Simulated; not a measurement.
# How the atoms sit in In₂Se₃

In₂Se₃ in the hexagonal space group P6₁, with a = 7.044 Å and c = 19.090 Å. The picture shows the structure after relaxing cell and atoms with LDA.

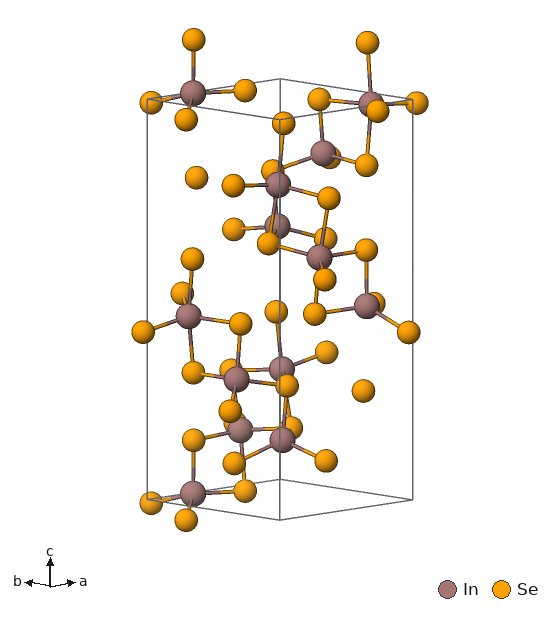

The frame is the conventional cell. Atoms beyond the cell are drawn where they complete the neighbours of those inside.

Of the 12 In atoms in the cell, 6 have four Se neighbours, 2.55–2.62 Å away. The other 6 have five Se neighbours, three at 2.58–2.63 Å and two at 2.83–2.87 Å, at the corners of a distorted trigonal bipyramid. Each Se is bound to three In. Taken together, the bonds run through the whole crystal in three dimensions.

With 6 formula units in a cell of 820.3 Å³ the density is 5.67 g/cm³. The structure is taken as given: this run doesn't tell whether it is the form that the compound takes at room conditions.

Cost of the run (cell relaxation, LDA, In2Se3, 30 atoms, k-mesh 4×4×2, cutoff 420 eV): 6.8 min of wall time on 4 threads of Arm Neoverse V2, shared host.
